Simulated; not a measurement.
Zr2Au: single-point calculation

System: Zr2Au (I4/mmm, 3 atoms in the cell).
Method: DFT, LDA, plane waves, PAW, no spin polarisation.

The structure derives from an entry of the Crystallography Open Database. Figures and captions count atoms from 1; the log counts them from 0 in places.

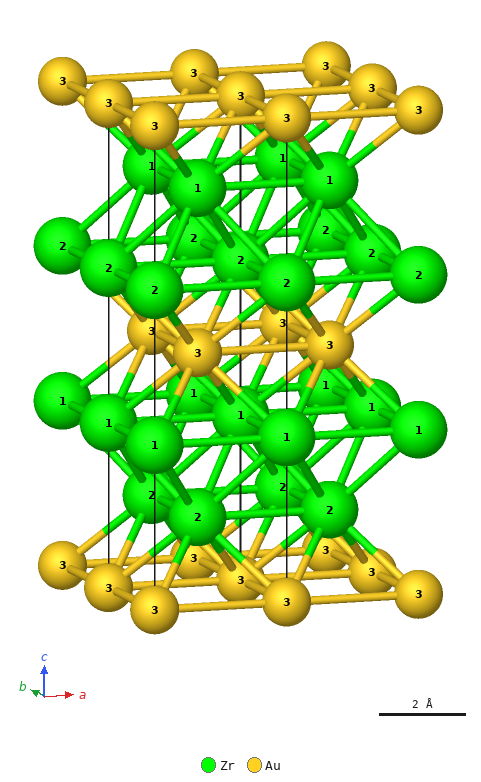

*The structure as given in the input (ball-and-stick view of the cell 2 times as large as that of the calculation, set on its symmetry axes, repeated 2 × 2 × 1, seen slightly off an axis; atoms are numbered from 1 in the order of the input). An atom can appear more than once, as a periodic image.*

**Summary**

| quantity | value |
| --- | --- |
| outcome | converged |
| space group (tolerance 0.01 Å) | I4/mmm (139) |
| electrons treated | 43 |
| free energy | −21021.2044 eV |
| Fermi energy | 16.328 eV |
| pressure | −3.48 GPa |
| largest force (length of the vector) | 0.087 eV/Å |
| hardware | 4 threads of Arm Neoverse V1, 24 GiB of memory available, shared host |
| wall time | 49 s (CPU time 3.3 min) |
| peak memory | 2.1 GiB |

**Notes**

Settings chosen away from the usual ones: crystal.symmetry = {"detect": false}, hamiltonian.xc = "lda". Spin–orbit coupling is left out, which matters for Au.

**The input**
```yaml
crystal:
  lattice:
    - [-1.6359999291, 1.6359999291, 5.7499997509]
    - [1.6359999291, -1.6359999291, 5.7499997509]
    - [1.6359999291, 1.6359999291, -5.7499997509]
  atoms:
    - { symbol: Zr, position: [0.34, 0.34, 0.0] }
    - { symbol: Zr, position: [0.66, 0.66, 0.0] }
    - { symbol: Au, position: [0.0, 0.0, 0.0] }
  symmetry: { detect: false }
basis:
  ecutwfc: 500
  ecutrho_ratio: 4
kpoints:
  mp_grid: { grid: [14, 14, 14] }
hamiltonian:
  xc: lda
scf:
  occupations: { method: gaussian, width: 0.05 }
output:
  forces: true
  stress: true
```

Run as:
```bash
dft run input.yaml --threads 4 --pin off --max-ram 9216MiB --backend cpu --events-out ev --progress --plain --runs-dir out
```

**Output**
```
basis.fft_grid_basis auto: the FFT boxes are laid along the combinations [[1, 0, 1], [0, 1, 1], [0, 0, 1]] of the cell's own vectors, 3.272, 3.272 and 6.198 Å long. The dense box has 24×24×48 points. Along the cell's own vectors, as sized, it would have 48×48×48, 4.00 times as many. Of the 16 symmetry operations that the crystal satisfies within crystal.symmetry.tolerance (time reversal apart; of a slab, those that keep its plane) the dense box along the cell's own vectors carries 16, and the one as laid loses 12 of those. basis.fft_grid_basis: typed keeps the cell's own vectors: state it where this run's energies or levels are differenced outside the engine with another run's, or held beside a run that keeps those vectors.
Engine: dft, aarch64-unknown-linux-gnu
Pseudopotentials: kind: paw
Pseudopotential: Zr, paw, valence charge 12, recommended cutoff 420 eV (normal), Zr.paw
Pseudopotential: Au, paw, valence charge 19, recommended cutoff 420 eV (normal), Au.paw
Functional definition: SPW92
  exchange = slater_x
  correlation = pw_c
Crystal: 3 atoms, lattice volume = 61.559 Å³
Basis set: ecut = 500 eV, 1565 PW (Γ), FFT grids on a1+a3, a2+a3, a3
Bands: 26, of which v1, the nominal top of the filled ones, is band 22 counted from 1 (21 counted from 0)
Symmetry: 1 space group operations
k-points: 1376 of 2744 (time reversal used)
Non-local potential: Zr, projectors of the file, l = 0: 3, l = 1: 2, l = 2: 2, l = 3: 2
Non-local potential: Au, projectors of the file, l = 0: 3, l = 1: 2, l = 2: 2, l = 3: 1
PAW form: soft (Blöchl's): semilocal exchange-correlation on the pseudo side does not see the compensation charge
PAW frozen core: Zr, regenerated for the run's functional, and the local potential with it (the file was generated under x = pbe(κ = 0.804, μ = 0.2195149727645171), c = pbe(β = 0.06672455060314922))
PAW frozen core: Au, regenerated for the run's functional, and the local potential with it (the file was generated under x = pbe(κ = 0.804, μ = 0.2195149727645171), c = pbe(β = 0.06672455060314922))
PAW one-centre angular grid: Zr, 590 points (default); XC on 64 Gauss nodes
PAW one-centre angular grid: Au, 590 points (default); XC on 64 Gauss nodes
Initial density: superposition of atomic densities (neutral atoms: chi_scale 0, normalization atom), corrected by the library's trained network
Initial wavefunctions: pseudopotential atomic-orbital guess
Functional: x = slater, c = lda
SCF iter   1: F=—  HF=-21021.208522 eV  |F-HF|=—  |Δ(HF+E_count)|=         —  Δρ=7.20e-3  dr2=2.85e-2  ethr=1.77e-3  ⟨swp⟩=4.1  Hψ=122422  notcnv=0
preconditioner: auto → Kerker (q_TF=auto, 2.570 Å⁻¹)  [metal: Δε(μ)=0.010 eV  Ē_g=5.168 eV  σ=0.050 eV  W_gap=0.11  n_scr=20 (ndim 8)  ℏωp=20.6 eV  f_vac=0.000  D(μ)=1.26/eV (n_scr^D=2)]
SCF iter   2: F=—  HF=-21021.206795 eV  |F-HF|=—  |Δ(HF+E_count)|=   1.73e-3  Δρ=4.19e-3  dr2=1.29e-2  ethr=6.63e-5  ⟨swp⟩=1.3  Hψ=47226  notcnv=0
SCF iter   3: F=—  HF=-21021.204446 eV  |F-HF|=—  |Δ(HF+E_count)|=   2.35e-3  Δρ=5.92e-4  dr2=1.92e-4  ethr=3.01e-5  ⟨swp⟩=2.0  Hψ=40878  notcnv=0
SCF iter   4: F=—  HF=-21021.204415 eV  |F-HF|=—  |Δ(HF+E_count)|=   3.10e-5  Δρ=2.15e-4  dr2=3.97e-5  ethr=4.46e-7  ⟨swp⟩=2.0  Hψ=49472  notcnv=0
SCF iter   5: F=—  HF=-21021.204405 eV  |F-HF|=—  |Δ(HF+E_count)|=   1.02e-5  Δρ=3.95e-5  dr2=1.07e-6  ethr=9.23e-8  ⟨swp⟩=2.0  Hψ=46069  notcnv=0  defer=60
SCF iter   6: F=-21021.204405 eV  HF=-21021.204405 eV  |F-HF|=2.17e-8  |Δ(HF+E_count)|=   1.60e-7  Δρ=1.06e-5  dr2=7.10e-8  ethr=2.33e-10  ⟨swp⟩=4.7  Hψ=128831  notcnv=0
SCF 1 converged in 6 iterations: F = -21021.204405 eV  dr2 = 7.10e-8
  greatest PAW one-centre occupation: 1.003 electrons in one spin orbital (limit 2), on the Au atom at site 2 (counted from 0), in its partial waves of l = 0
SCF converged after 6 iterations
Free energy (F): -21021.204405 eV
Harris-Foulkes:  -21021.204405 eV  (|F-HF|=2.17e-8)
Internal energy: -21021.202716 eV  (E = F + TS)
E sigma→0 (E₀):  -21021.203560 eV
Entropy (-TS):   -0.001689 eV (-0.563 meV/atom)
Fermi energy:    16.327972 eV
--- Per-component energies (eV) ---
  E_band       = -447.628988
  E_kinetic    = 1272.186242
  E_local      = -3475.846482  (includes V_loc(G=0)·N_el)
  E_nonlocal   = 246.272151
  E_hartree    = 1350.302123
  E_xc         = -549.100155
  E_vxc        = -658.089057  (∫ρ·V_xc dr)
  E_paw        = -15120.319493  (= ΣΔE_a)
  E_vpaw       = -532.759604  (= ΣTr[D̂ρ^β])
  E_aug_tail   = 0.000759  (compensation charges beyond the density's cutoff)
  E_ewald      = -4745.961380
  E_core_change = 1.263519  (= ΣΔE_core)
  E_smearing   = -0.001689  (= −TS)
  E_closure    = 0.000000  (closes the sum)
  Σ components = -21021.204405   (vs F -21021.204405, Δ=0.00e0)
--- Forces (eV/Å), atoms counted from 1 ---
  atom   1  Zr    -0.00000050    -0.00000050     0.08729062
  atom   2  Zr     0.00000048     0.00000052    -0.08729059
  atom   3  Au    -0.00000004     0.00000005     0.00000006
  max |Σ_I F_I| component: 8.28e-8 eV/Å
--- Stress (GPa, compression-positive) ---
       -3.473751       0.000000       0.000001
        0.000000      -3.473751       0.000001
        0.000001       0.000001      -3.505498
  P = ⅓ Tr σ = -3.4843 GPa (-34.843 kbar)
```

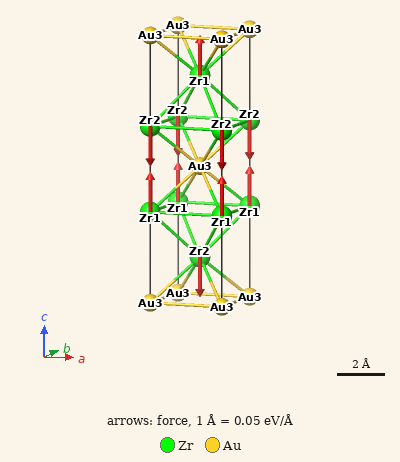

*Forces on the atoms as red arrows (ball-and-stick view of the cell 2 times as large as that of the calculation, set on its symmetry axes, seen slightly off an axis; atoms are numbered from 1 in the order of the input).*

The largest act on Zr1, Zr2 (0.09 eV/Å). The geometry is not a stationary point of this energy.
